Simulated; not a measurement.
**CHSi (doublet): wave-function methods side by side at distance Si1–C2 = 1.888 Å, cc-pVDZ**

Aim: climb from Hartree-Fock through coupled cluster and multireference methods for CHSi (doublet) at one geometry and basis, and see what each rung misses.

Method: cc-pVDZ, core rule «outside noble gas», up to 6 orbitals frozen; program: unnamed code, Gaussian basis.

The runs, in order: UHF; CCSD(T) on ROHF; CCSD(T) on UHF; BCCD(T) on ROHF; CISD; CCSDT(Q) on ROHF; CCSDT(Q) on UHF; CASSCF and MRCISD+Q, 3 electrons in 3 orbitals; CASSCF and NEVPT2, 3 electrons in 3 orbitals; CASSCF and MRCISD+Q, 9 electrons in 9 orbitals; CASSCF and NEVPT2, 9 electrons in 9 orbitals.

26 further runs of the same task are left out: 6 for a known fault of the program, 3 for a mislabelled method, 12 that didn't finish, 5 set aside as unsound or not needed.

**1. The system**

The geometry derives from a PBE0/def2-TZVP stationary point (not a proven minimum). One bond is set to the value named and the two fragments are kept rigid.

3 atoms, charge 0, spin multiplicity 2.

Atoms are counted from 1 here; the program's logs count them from 0.

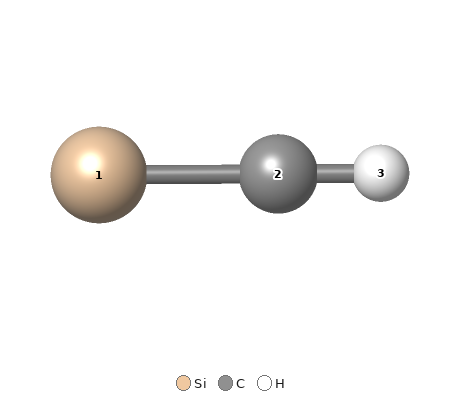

The geometry (silicon light orange, carbon grey, hydrogen white); atoms are numbered from 1 in the order of the file.

In the tables R marks a restricted open-shell determinant and U an unrestricted one; 'pair' is the active space of 3 electrons in 3 orbitals; 'valence' is the active space of 9 electrons in 9 orbitals; energies count from the table's Hartree-Fock row.

**2. UHF**

The input, in.yaml:

```yaml
crystal:
  periodic: [false, false, false]
  atoms:
    - {symbol: Si, position_ang: [0.000000, 0.000000, 1.618474]}
    - {symbol: C, position_ang: [0.000000, 0.000000, -0.269526]}
    - {symbol: H, position_ang: [0.000000, 0.000000, -1.348949]}
basis:
  gaussian: {orbitals: cc-pVDZ}
magnetization: {spin_polarized: true, initial_magnetization: 1}
hamiltonian: {xc: hf}
output: {orbitals: {seedname: orbitals}}
```

Command:

```sh
$ dft run in.yaml --threads 1 --pin off --events-out ev --progress --plain --max-ram 2393MiB
```

Log:

```text
Functional definition: HF
  name "HF"
  cite "Fock, Z. Phys. 61, 126 (1930) doi:10.1007/BF01340294"
  parent pbe
  exchange = exact_x
  correlation = 0
362 factors; integrals over basis functions are off by at most 6.7e-4 eV
mean field evaluation 1: about -8902.8117 eV, gradient 1.3e1 eV
mean field evaluation 2: about -8902.8136 eV, gradient 1.3e1 eV
mean field evaluation 4: about -8904.2468 eV, gradient 1.8e0 eV
mean field evaluation 8: about -8904.2436 eV, gradient 4.7e-1 eV
mean field evaluation 16: about -8904.9522 eV, gradient 2.4e-5 eV
mean field evaluation 32: about -8903.3448 eV, gradient 1.0e-1 eV
mean field evaluation 64: about -8897.4166 eV, gradient 2.4e1 eV
mean field evaluation 96: about -8902.8120 eV, gradient 1.3e1 eV
mean field evaluation 128: about -8904.4876 eV, gradient 5.0e-5 eV
mean field -8904.95219257 eV, -327.2509570834 hartree, gradient 2.4e-5 eV, S^2 1.442623; 10 other end points of the search recorded, 0 dependent functions left out
reference -8904.95219257 eV, -327.2509570834 hartree; 11, 10 occupied and 26, 27 virtual orbitals, 362 factors
Total energy: -8904.95219257 eV, -327.2509570834 hartree
```

It took 1.1 s on 1 thread of Arm Neoverse N1, shared host.

From the report: ⟨S²⟩ of the determinant 1.443 (pure doublet: 0.75). The determinant is far from a pure spin state, so its energy mixes those of several spin states (harmless only where they are near-degenerate, as at dissociation).

**3. CCSD(T) on ROHF**

Edit in.yaml of step 2 so:

```diff
@@ -8,4 +8,3 @@
   gaussian: {orbitals: cc-pVDZ}
-magnetization: {spin_polarized: true, initial_magnetization: 1}
-hamiltonian: {xc: hf}
-output: {orbitals: {seedname: orbitals}}
+magnetization: {spin_polarized: false, initial_magnetization: 1}
+correlation: {method: ccsd_t, electrons: outside_noble_gas}
```

Same command.

Log, cut to the lines that bear on the results:

```text
Functional definition: HF
  name "HF"
  cite "Fock, Z. Phys. 61, 126 (1930) doi:10.1007/BF01340294"
  parent pbe
[...]
362 factors; integrals over basis functions are off by at most 6.7e-4 eV
[...]
mean field -8904.22153860 eV, -327.2241060456 hartree, gradient 4.9e-6 eV, S^2 0.750000; 10 other end points of the search recorded, 0 dependent functions left out
[...]
determinant -8904.22153860 eV, -327.2241060456 hartree, with singles and doubles -8910.46342649 eV, -327.4534911944 hartree
determinant -8901.33288063 eV, -327.1179498230 hartree, with singles and doubles -8906.79143903 eV, -327.3185481442 hartree
determinant -8900.83246713 eV, -327.0995599661 hartree, with singles and doubles -8908.19944351 eV, -327.3702913547 hartree
determinant -8894.36486568 eV, -326.8618799968 hartree, with singles and doubles -8901.59097252 eV, -327.1274345250 hartree
determinant -8904.09933024 eV, -327.2196149710 hartree, with singles and doubles -8910.46420801 eV, -327.4535199148 hartree
determinant -8904.09933024 eV, -327.2196149710 hartree, with singles and doubles -8910.46463372 eV, -327.4535355592 hartree
determinant -8904.22153860 eV, -327.2241060456 hartree, with singles and doubles -8910.46429095 eV, -327.4535229628 hartree
unrestricted determinant -8904.95219257 eV, -327.2509570834 hartree, S^2 1.4426
6 core orbitals not correlated: weight in the atoms' cores, before any rotation towards them, 1.000 or more for the frozen orbitals, at most 0.000 for the correlated occupied ones
reference -8904.22153860 eV, -327.2241060456 hartree; 5, 4 occupied and 26, 27 virtual orbitals, 362 factors
second order -5.40659358 eV of doubles, -0.04855882 eV of singles
cycle   1  -6.24275224 eV  change    1.1e-7 eV  update   3.6e-6
perturbative correction -0.32800534 eV, -0.0120539737 hartree
Total energy: -8910.79229618 eV, -327.4655769326 hartree
```

Wall time 4.8 s (1 thread of Arm Neoverse N1, shared host).

From the report: correlation -6.5708 eV; T1 0.034; largest double amplitude 0.17.

**4. CCSD(T) on UHF**

Edit in.yaml of step 3 so:

```diff
@@ -8,3 +8,3 @@
   gaussian: {orbitals: cc-pVDZ}
-magnetization: {spin_polarized: false, initial_magnetization: 1}
+magnetization: {spin_polarized: true, initial_magnetization: 1}
 correlation: {method: ccsd_t, electrons: outside_noble_gas}
```

Same command.

Log, cut to the lines that bear on the results:

```text
Functional definition: HF
  name "HF"
  cite "Fock, Z. Phys. 61, 126 (1930) doi:10.1007/BF01340294"
  parent pbe
[...]
362 factors; integrals over basis functions are off by at most 6.7e-4 eV
[...]
mean field -8904.95219257 eV, -327.2509570834 hartree, gradient 2.1e-6 eV, S^2 1.442623; 17 other end points of the search recorded, 0 dependent functions left out
determinant -8904.95219257 eV, -327.2509570834 hartree, with singles and doubles -8910.43966987 eV, -327.4526181549 hartree
determinant -8904.48759369 eV, -327.2338833897 hartree, with singles and doubles -8910.36342659 eV, -327.4498162661 hartree
determinant -8903.34735067 eV, -327.1919802315 hartree, with singles and doubles -8908.20823099 eV, -327.3706142883 hartree
determinant -8903.21699436 eV, -327.1871897256 hartree, with singles and doubles -8908.18725696 eV, -327.3698435071 hartree
[...]
determinant -8904.95219257 eV, -327.2509570834 hartree, with singles and doubles -8910.46077143 eV, -327.4533936227 hartree
determinant -8904.48759369 eV, -327.2338833897 hartree, with singles and doubles -8910.41169511 eV, -327.4515901013 hartree
determinant -8904.27993918 eV, -327.2262522271 hartree, with singles and doubles -8910.45938874 eV, -327.4533428098 hartree
determinant -8904.27993918 eV, -327.2262522271 hartree, with singles and doubles -8910.46171677 eV, -327.4534283633 hartree
6 core orbitals not correlated: weight in the atoms' cores, before any rotation towards them, 1.000 or more for the frozen orbitals, at most 0.000 for the correlated occupied ones
reference -8904.95219257 eV, -327.2509570834 hartree; 5, 4 occupied and 26, 27 virtual orbitals, 362 factors
second order -4.17708854 eV of doubles, -0.00000000 eV of singles
cycle   1  -5.50857710 eV  change    1.8e-6 eV  update   3.3e-6
perturbative correction -0.27657417 eV, -0.0101639133 hartree
Total energy: -8910.73734384 eV, -327.4635574714 hartree
```

It took 7.5 s on 1 thread of Arm Neoverse N1, shared host.

From the report: ⟨S²⟩ of the determinant 1.443 (pure doublet: 0.75); correlation -5.7852 eV; T1 0.093; largest double amplitude 0.19. The determinant is far from a pure spin state, so its energy mixes those of several spin states (harmless only where they are near-degenerate, as at dissociation).

**5. BCCD(T) on ROHF**

Edit in.yaml of step 4 so:

```diff
@@ -8,3 +8,3 @@
   gaussian: {orbitals: cc-pVDZ}
-magnetization: {spin_polarized: true, initial_magnetization: 1}
-correlation: {method: ccsd_t, electrons: outside_noble_gas}
+magnetization: {spin_polarized: false, initial_magnetization: 1}
+correlation: {method: bccd_t, electrons: outside_noble_gas}
```

The command is unchanged.

Log, cut to the lines that bear on the results:

```text
Functional definition: HF
  name "HF"
  cite "Fock, Z. Phys. 61, 126 (1930) doi:10.1007/BF01340294"
  parent pbe
[...]
362 factors; integrals over basis functions are off by at most 6.7e-4 eV
[...]
mean field -8904.22153860 eV, -327.2241060456 hartree, gradient 4.9e-6 eV, S^2 0.750000; 10 other end points of the search recorded, 0 dependent functions left out
[...]
determinant -8904.22153860 eV, -327.2241060456 hartree, with singles and doubles -8910.46342649 eV, -327.4534911944 hartree
determinant -8901.33288063 eV, -327.1179498230 hartree, with singles and doubles -8906.79143903 eV, -327.3185481442 hartree
determinant -8900.83246713 eV, -327.0995599661 hartree, with singles and doubles -8908.19944351 eV, -327.3702913547 hartree
determinant -8894.36486568 eV, -326.8618799968 hartree, with singles and doubles -8901.59097252 eV, -327.1274345250 hartree
determinant -8904.09933024 eV, -327.2196149710 hartree, with singles and doubles -8910.46420801 eV, -327.4535199148 hartree
determinant -8904.09933024 eV, -327.2196149710 hartree, with singles and doubles -8910.46463372 eV, -327.4535355592 hartree
determinant -8904.22153860 eV, -327.2241060456 hartree, with singles and doubles -8910.46429095 eV, -327.4535229628 hartree
unrestricted determinant -8904.95219257 eV, -327.2509570834 hartree, S^2 1.4426
6 core orbitals not correlated: weight in the atoms' cores, before any rotation towards them, 1.000 or more for the frozen orbitals, at most 0.000 for the correlated occupied ones
reference -8904.22153860 eV, -327.2241060456 hartree; 5, 4 occupied and 26, 27 virtual orbitals, 362 factors
second order -5.40659358 eV of doubles, -0.04855882 eV of singles
cycle   1  -6.20758193 eV  change    3.5e-2 eV  update   1.7e-2
[...]
cycle  13  -6.21799200 eV  change   -3.4e-6 eV  update   8.2e-6
perturbative correction -0.34800302 eV, -0.0127888752 hartree
Total energy: -8910.78753362 eV, -327.4654019119 hartree
```

Wall time 5.5 s (1 thread of Arm Neoverse N1, shared host).

From the report: correlation -6.5660 eV; largest double amplitude 0.17.

**6. CISD**

Edit in.yaml of step 5 so:

```diff
@@ -9,2 +9,2 @@
 magnetization: {spin_polarized: false, initial_magnetization: 1}
-correlation: {method: bccd_t, electrons: outside_noble_gas}
+correlation: {active_space: {ras: {orbitals: [4, 1, 26], electrons: 9, max_holes: 2, max_particles: 2}, fixed_orbitals: true}}
```

Same command.

Log:

```text
Functional definition: HF
  name "HF"
  cite "Fock, Z. Phys. 61, 126 (1930) doi:10.1007/BF01340294"
  parent pbe
  exchange = exact_x
  correlation = 0
362 factors; integrals over basis functions are off by at most 6.7e-4 eV
mean field evaluation 1: about -8902.8522 eV, gradient 1.8e1 eV
mean field evaluation 2: about -8902.8541 eV, gradient 1.8e1 eV
mean field evaluation 4: about -8904.1310 eV, gradient 2.8e0 eV
mean field evaluation 8: about -8904.2210 eV, gradient 1.6e-1 eV
mean field evaluation 16: about -8900.8174 eV, gradient 9.4e-1 eV
mean field evaluation 32: about -8893.9159 eV, gradient 8.2e0 eV
mean field evaluation 64: about -8900.8328 eV, gradient 6.0e-2 eV
mean field -8904.22153860 eV, -327.2241060456 hartree, gradient 4.9e-6 eV, S^2 0.750000; 9 other end points of the search recorded, 0 dependent functions left out
reference -8904.22153860 eV, -327.2241060456 hartree; 11, 10 occupied and 26, 27 virtual orbitals, 362 factors
state -8909.93211473 eV, -327.4339658475 hartree
Total energy: -8909.93211473 eV, -327.4339658475 hartree
```

It took 2.4 s on 1 thread of Arm Neoverse N1, shared host.

From the report: 8,097 determinants.

**7. CCSDT(Q) on ROHF**

Edit in.yaml of step 6 so:

```diff
@@ -9,2 +9,2 @@
 magnetization: {spin_polarized: false, initial_magnetization: 1}
-correlation: {active_space: {ras: {orbitals: [4, 1, 26], electrons: 9, max_holes: 2, max_particles: 2}, fixed_orbitals: true}}
+correlation: {method: ccsdt_q, electrons: outside_noble_gas}
```

Launched as before.

Log, cut to the lines that bear on the results:

```text
Functional definition: HF
  name "HF"
  cite "Fock, Z. Phys. 61, 126 (1930) doi:10.1007/BF01340294"
  parent pbe
[...]
665 factors; integrals over basis functions are off by at most 1.5e-7 eV
[...]
mean field -8904.22156611 eV, -327.2241070565 hartree, gradient 4.9e-6 eV, S^2 0.750000; 10 other end points of the search recorded, 0 dependent functions left out
[...]
determinant -8904.22156611 eV, -327.2241070565 hartree, with singles and doubles -8910.46345782 eV, -327.4534923459 hartree
determinant -8901.33291526 eV, -327.1179510956 hartree, with singles and doubles -8906.79157561 eV, -327.3185531635 hartree
determinant -8900.83250720 eV, -327.0995614388 hartree, with singles and doubles -8908.19946593 eV, -327.3702921784 hartree
determinant -8894.36490905 eV, -326.8618815904 hartree, with singles and doubles -8901.59102092 eV, -327.1274363038 hartree
determinant -8904.09935657 eV, -327.2196159388 hartree, with singles and doubles -8910.46423817 eV, -327.4535210233 hartree
determinant -8904.09935657 eV, -327.2196159388 hartree, with singles and doubles -8910.46466380 eV, -327.4535366648 hartree
determinant -8904.22156611 eV, -327.2241070565 hartree, with singles and doubles -8910.46432229 eV, -327.4535241145 hartree
unrestricted determinant -8904.95221819 eV, -327.2509580249 hartree, S^2 1.4426
6 core orbitals not correlated: weight in the atoms' cores, before any rotation towards them, 1.000 or more for the frozen orbitals, at most 0.000 for the correlated occupied ones
reference -8904.22156611 eV, -327.2241070565 hartree; 5, 4 occupied and 26, 27 virtual orbitals, 665 factors
second order -5.40661653 eV of doubles, -0.04855841 eV of singles
cycle   1  -5.84522155 eV  change   -3.9e-1 eV  update   1.2e-1
[...]
cycle  24  -6.61282709 eV  change   -1.9e-7 eV  update   5.8e-7
perturbative correction -0.03685248 eV, -0.0013543037 hartree
Total energy: -8910.87124568 eV, -327.4684782735 hartree
```

Run time: 19 s. Hardware: 1 thread of Arm Neoverse N1, shared host.

From the report: correlation -6.6497 eV; T1 0.034; largest double amplitude 0.20.

**8. CCSDT(Q) on UHF**

Edit in.yaml of step 7 so:

```diff
@@ -8,3 +8,3 @@
   gaussian: {orbitals: cc-pVDZ}
-magnetization: {spin_polarized: false, initial_magnetization: 1}
+magnetization: {spin_polarized: true, initial_magnetization: 1}
 correlation: {method: ccsdt_q, electrons: outside_noble_gas}
```

The command is unchanged.

Log, cut to the lines that bear on the results:

```text
Functional definition: HF
  name "HF"
  cite "Fock, Z. Phys. 61, 126 (1930) doi:10.1007/BF01340294"
  parent pbe
[...]
665 factors; integrals over basis functions are off by at most 1.5e-7 eV
[...]
mean field -8904.95221819 eV, -327.2509580249 hartree, gradient 2.2e-6 eV, S^2 1.442623; 17 other end points of the search recorded, 0 dependent functions left out
determinant -8904.95221819 eV, -327.2509580249 hartree, with singles and doubles -8910.43970194 eV, -327.4526193334 hartree
determinant -8904.48762484 eV, -327.2338845345 hartree, with singles and doubles -8910.36345986 eV, -327.4498174887 hartree
determinant -8903.34738487 eV, -327.1919814883 hartree, with singles and doubles -8908.20825179 eV, -327.3706150527 hartree
determinant -8903.21702601 eV, -327.1871908888 hartree, with singles and doubles -8908.18729469 eV, -327.3698448937 hartree
[...]
determinant -8904.48762484 eV, -327.2338845345 hartree, with singles and doubles -8910.41172823 eV, -327.4515913185 hartree
determinant -8904.27996694 eV, -327.2262532474 hartree, with singles and doubles -8910.45942069 eV, -327.4533439842 hartree
determinant -8904.27996694 eV, -327.2262532474 hartree, with singles and doubles -8910.46174754 eV, -327.4534294943 hartree
6 core orbitals not correlated: weight in the atoms' cores, before any rotation towards them, 1.000 or more for the frozen orbitals, at most 0.000 for the correlated occupied ones
reference -8904.95221819 eV, -327.2509580249 hartree; 5, 4 occupied and 26, 27 virtual orbitals, 665 factors
second order -4.17710224 eV of doubles, -0.00000000 eV of singles
cycle   1  -4.80701618 eV  change   -6.3e-1 eV  update   1.0e-1
[...]
cycle  25  -5.88710938 eV  change   -4.2e-7 eV  update   6.0e-7
perturbative correction -0.04030023 eV, -0.0014810061 hartree
Total energy: -8910.87962779 eV, -327.4687863103 hartree
```

Wall time 21 s (1 thread of Arm Neoverse N1, shared host).

From the report: ⟨S²⟩ of the determinant 1.443 (pure doublet: 0.75); correlation -5.9274 eV; T1 0.114; largest double amplitude 0.26. The determinant is far from a pure spin state, so its energy mixes those of several spin states (harmless only where they are near-degenerate, as at dissociation).

**9. CASSCF and MRCISD+Q, 3 electrons in 3 orbitals**

Edit in.yaml of step 8 so:

```diff
@@ -8,3 +8,3 @@
   gaussian: {orbitals: cc-pVDZ}
-magnetization: {spin_polarized: true, initial_magnetization: 1}
-correlation: {method: ccsdt_q, electrons: outside_noble_gas}
+magnetization: {spin_polarized: false, initial_magnetization: 1}
+correlation: {method: fic_mrcisd_q, electrons: outside_noble_gas, active_space: {window: {electrons: 3, orbitals: 3}}}
```

The command is unchanged.

Log, cut to the lines that bear on the results:

```text
Functional definition: HF
  name "HF"
  cite "Fock, Z. Phys. 61, 126 (1930) doi:10.1007/BF01340294"
  parent pbe
[...]
362 factors; integrals over basis functions are off by at most 6.7e-4 eV
[...]
mean field -8904.22153860 eV, -327.2241060456 hartree, gradient 4.9e-6 eV, S^2 0.750000; 9 other end points of the search recorded, 0 dependent functions left out
reference -8904.22153860 eV, -327.2241060456 hartree; 11, 10 occupied and 26, 27 virtual orbitals, 362 factors
state -8905.19026446 eV, -327.2597060643 hartree
contracted CI cycle   1: correlation 0.00000000 eV, 0.0000000000 hartree, residual 1.70e1 eV
contracted CI cycle   2: correlation -4.80700324 eV, -0.1766541109 hartree, residual 2.88e0 eV
contracted CI cycle   3: correlation -4.97620393 eV, -0.1828721215 hartree, residual 8.37e-1 eV
[...]
contracted CI cycle   4: correlation -5.32879123 eV, -0.1958294657 hartree, residual 3.43e-1 eV
contracted CI cycle   5: correlation -5.33195479 eV, -0.1959457244 hartree, residual 1.23e-1 eV
contracted CI cycle   6: correlation -5.33233108 eV, -0.1959595527 hartree, residual 3.56e-2 eV
contracted CI cycle   7: correlation -5.33235966 eV, -0.1959606032 hartree, residual 1.06e-2 eV
contracted CI cycle   8: correlation -5.33236236 eV, -0.1959607022 hartree, residual 4.21e-3 eV
contracted CI cycle   9: correlation -5.33236292 eV, -0.1959607230 hartree, residual 2.11e-3 eV
contracted CI cycle  10: correlation -5.33236306 eV, -0.1959607281 hartree, residual 1.01e-3 eV
contracted CI cycle  11: correlation -5.33236309 eV, -0.1959607291 hartree, residual 4.35e-4 eV
state -8904.65383292 eV, -327.2399925686 hartree; corrected -8910.68092063 eV, -327.4614839566 hartree
state -8905.19026446 eV, -327.2597060643 hartree; corrected -8910.75448025 eV, -327.4641872230 hartree
Total energy: -8910.75448025 eV, -327.4641872230 hartree
```

It took 3.3 s on 1 thread of Arm Neoverse N1, shared host.

From the report: 5 determinants; active occupations 1.80, 1.00, 0.20.

**10. CASSCF and NEVPT2, 3 electrons in 3 orbitals**

Edit in.yaml of step 9 so:

```diff
@@ -9,2 +9,2 @@
 magnetization: {spin_polarized: false, initial_magnetization: 1}
-correlation: {method: fic_mrcisd_q, electrons: outside_noble_gas, active_space: {window: {electrons: 3, orbitals: 3}}}
+correlation: {method: sc_nevpt2, electrons: outside_noble_gas, active_space: {window: {electrons: 3, orbitals: 3}}}
```

The command is unchanged.

Log, cut to the lines that bear on the results:

```text
Functional definition: HF
  name "HF"
  cite "Fock, Z. Phys. 61, 126 (1930) doi:10.1007/BF01340294"
  parent pbe
[...]
362 factors; integrals over basis functions are off by at most 6.7e-4 eV
[...]
mean field -8904.22153860 eV, -327.2241060456 hartree, gradient 4.9e-6 eV, S^2 0.750000; 9 other end points of the search recorded, 0 dependent functions left out
reference -8904.22153860 eV, -327.2241060456 hartree; 11, 10 occupied and 26, 27 virtual orbitals, 362 factors
state -8905.19026446 eV, -327.2597060643 hartree
state -8905.19026446 eV, -327.2597060643 hartree; corrected -8909.72624545 eV, -327.4264002910 hartree
state -8904.65383292 eV, -327.2399925686 hartree
state -8904.65383292 eV, -327.2399925686 hartree; corrected -8909.64077461 eV, -327.4232592956 hartree
state -8905.19026446 eV, -327.2597060643 hartree; corrected -8909.72624545 eV, -327.4264002910 hartree
Total energy: -8909.72624545 eV, -327.4264002910 hartree
```

Wall time 2.7 s (1 thread of Arm Neoverse N1, shared host).

From the report: 5 determinants; active occupations 1.80, 1.00, 0.20.

[end of part 1 of 2]
